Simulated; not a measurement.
# V_O in Li2O (Fm-3m): charge-transition levels and formation energies, part 2 of 2

Wanted: the transition levels of a vacancy in Li2O (Fm-3m), from a cell of 81 host atoms with 1 O taken out.

Place-levels on PBEsol runs: charge-transition levels and formation energies with image-charge correction and potential alignment at the atomic sites; PAW set soft_1.

So far. Step 3 (Levels against the band edges, PBEsol): Under PBEsol the gap is 4.88 eV, (+2/+1) 1.19, (+1/0) 2.55, (0/−1) 5.02 (outside the gap) (with band filling) eV.

## 4. Effect of the sampling

The relaxations' own energies give the levels at their sampling, for comparison.

Contents of levels.relax_mesh.yaml:

```yaml
host:
  run: host.relax.run
states: [qm1_M1.relax.run, q0.relax.run, qp1_M1.relax.run, qp2.relax.run]
chemical_potentials:
  O:
    energy: -558.291301
    dataset: <sha256 of the dataset>
```

Command:

```console
$ dft place-levels levels.relax_mesh.yaml -- --threads 4 --pin off --max-ram 7536MiB
```

Numbers of over 12 decimals in the logs are rounded to 6 here.

Output:

```text
(+2/+1) 1.120 eV above the valence edge, 3.749 eV under the conduction edge
(+1/0) 2.488 eV above the valence edge, 2.381 eV under the conduction edge
[...]
formation energy of charge +2: +2.951 eV with the Fermi level at the valence edge
formation energy of charge +1: +4.070 eV with the Fermi level at the valence edge
formation energy of charge 0: +6.559 eV with the Fermi level at the valence edge
formation energy of charge -1: +11.552 eV with the Fermi level at the valence edge
  edges by pbesol, gap 4.869 eV; the host is sampled to repeats of 9.71 Å
[... the lines on each state left out ...]
```

Elapsed: 0.17 s, on 4 threads of Arm Neoverse V1, shared host.

Levels between neighbouring charges, in eV above the valence top:

|  | gap (eV) | (+2/+1) | (+1/0) | (0/−1) |
| --- | --- | --- | --- | --- |
| one point at (¼, ¼, ¼) | 4.87 | 1.12 | 2.49 | 4.99 |
| a 2×2×2 shifted mesh | 4.88 | 1.19 | 2.55 | 5.02 |

Going from one point at (¼, ¼, ¼) to a 2×2×2 shifted mesh moves the levels that carry no band-filling term by up to 0.07 eV and formation energies against the elements by up to 0.16 eV; band-filling terms, which differ between samplings, are in these energies.

## 5. Placing the levels, r2SCAN

r2SCAN on the same structure is run to see how far the result rests on the functional, though not on the errors that semilocal functionals share; the sampling changes too, to one point at (¼, ¼, ¼), so differences hold both changes.

Contents of qm1_M1.r2scan/input.yaml:

```yaml
crystal:
  checkpoint: "../qm1_M1.relax.run"
  host: checkpoint
total_charge: -1
basis:
  ecutwfc: 500
  xc_grid: 2
hamiltonian:
  xc: r2scan
  pseudopotentials: { kind: paw, paw: { folder: soft_1 } }
kpoints:
  mp_grid: { grid: [1, 1, 1], shift: [0.25, 0.25, 0.25] }
magnetization:
  spin_polarized: true
  initial_magnetization: 1
  spin_locking: { lock_magnetization: hard }
scf:
  occupations: { method: fermi_dirac, width: 0.01 }
  max_iter: 100
output:
  forces: true
  eigenvalues: true
  charged_corrections:
    epsilon: 2.94
    static_epsilon: 7.44
    defect_position: [0.666667, 0.333333, 0.666667]
  eigenstates: { localisation: true }
  populations: true
  efg: {}
checkpoint:
  write: "../qm1_M1.r2scan.run"
  compress: false
  write_wavefunctions: false
  write_every: 100000
```

Run time: 95 s. Hardware: 4 threads; peak memory 2.5 GiB; 6.3 min of CPU time.

Contents of levels.r2scan.yaml:

```yaml
host:
  run: host.r2scan.run
states: [qm1_M1.r2scan.run, q0.r2scan.run, qp1_M1.r2scan.run, qp2.r2scan.run]
geometry_from:
  qm1_M1.r2scan.run: qm1_M1.relax.run
  q0.r2scan.run: q0.relax.run
  qp1_M1.r2scan.run: qp1_M1.relax.run
  qp2.r2scan.run: qp2.relax.run
  host.r2scan.run: host.relax.run
chemical_potentials:
  O:
    energy: -565.989614
    dataset: <sha256 of the dataset>
```

Command:

```console
$ dft place-levels levels.r2scan.yaml -- --threads 4 --pin off --max-ram 7536MiB
```

Output:

```text
(+2/+1) 1.321 eV above the valence edge, 4.430 eV under the conduction edge
(+1/0) 2.958 eV above the valence edge, 2.794 eV under the conduction edge
[...]
formation energy of charge +2: +2.864 eV with the Fermi level at the valence edge
formation energy of charge +1: +4.186 eV with the Fermi level at the valence edge
formation energy of charge 0: +7.143 eV with the Fermi level at the valence edge
formation energy of charge -1: +13.069 eV with the Fermi level at the valence edge
  edges by r2scan, gap 5.752 eV; the host is sampled to repeats of 9.71 Å
[... the lines on each state left out ...]
```

Elapsed: 0.29 s, on 4 threads.

Under r2SCAN the gap is 5.75 eV, (+2/+1) 1.32, (+1/0) 2.96, (0/−1) 5.93 (outside the gap) (with band filling) eV.

## 6. Side by side

Levels between neighbouring charges, in eV above each run's own valence top:

|  | gap (eV) | (+2/+1) | (+1/0) | (0/−1) | CPU time a state at this stage (restarts are quicker than cold starts) |
| --- | --- | --- | --- | --- | --- |
| PBEsol, 2×2×2 shifted mesh | 4.88 | 1.19 | 2.55 | 5.02 | 6.6 min |
| r2SCAN on PBEsol structures, (¼, ¼, ¼) | 5.75 | 1.32 | 2.96 | 5.93 | 3.8 min |

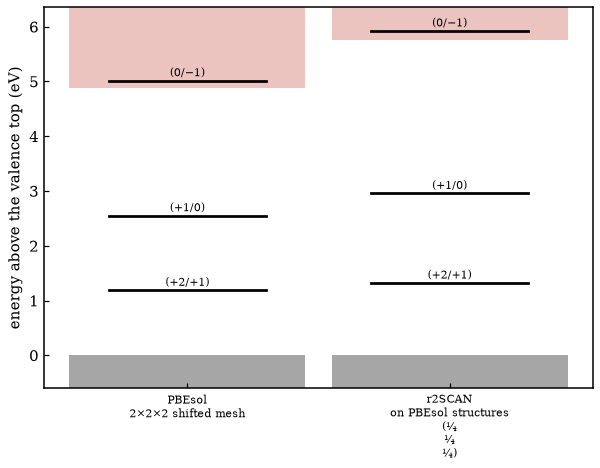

Levels between stable charges at each rung, each against its own band edges (shaded).

## 7. Results

| Quantity | Value |
| --- | --- |
| gap of the host | 4.88 eV (PBEsol) |
| level (plus 2/plus 1) | 1.19 eV above the valence top |
| level (plus 1/0) | 2.55 eV above the valence top |
| level (0/minus 1) | 5.02 eV above the valence top, past the conduction bottom (5.39 eV above the valence top without the band-filling term) |
| lowest of the charges placed, just above the valence top (0.02 eV) | +2 |
| lowest of the charges placed, just below the conduction bottom (0.02 eV) | 0 |
| lowest formation energy at mid-gap of the charges run, Li-rich | 0.99 eV |
| lowest formation energy at mid-gap of the charges run, O-rich | 6.59 eV |

In words: Of the charges placed (−1, 0, +1 and +2), the lowest changes at 1.19 eV (+2/+1) and 2.55 eV (+1/0) above the valence top, in a gap of 4.88 eV. Charges above +2 were not placed, so these runs say nothing of levels that involve them. States placed: +2 at 0 μB; +1 at 1 μB; 0 at 0 μB; −1 at 1 μB. Other spin states or structures, where not listed, weren't placed. The program finds carriers beyond a band edge of the host and adds a band-filling term at charge −1 (-0.38 eV); steps to such a charge show no bound level, and a defect level inside a band would be read the same way. Going from one point at (¼, ¼, ¼) to a 2×2×2 shifted mesh moves the levels that carry no band-filling term by up to 0.07 eV and formation energies against the elements by up to 0.16 eV; band-filling terms, which differ between samplings, are in these energies. The program doubts the alignment of potentials for at least one state, a sign that the cell is small. Keep in mind: PBEsol makes the gap too small and tends to spread out bound carriers; where a gas molecule sets a chemical potential or the host's formation energy, its binding is uncorrected; force components of up to 0.15 eV/Å remain in a run at the final settings.

[Logs are printed without paths, hosts, clocks, repeated set-up lines and the standing remarks that a program may print on its own settings, such as how far it seeks lower states.]

[Hosts, paths, dates, database ids (printed as entryN), source tags and the programs' standing remarks are cut or masked in the printed files.]

[Where a table of states has a column of steps, it counts the stored structures, which are thinned; the runs took as many ionic steps or more.]

[A defect's name tells the site on which it was built; relaxed atoms can leave that site.]

[For some hosts the program warned that the k-mesh of the response run may be too coarse for force constants and the static dielectric constant; such warnings are not shown here.]
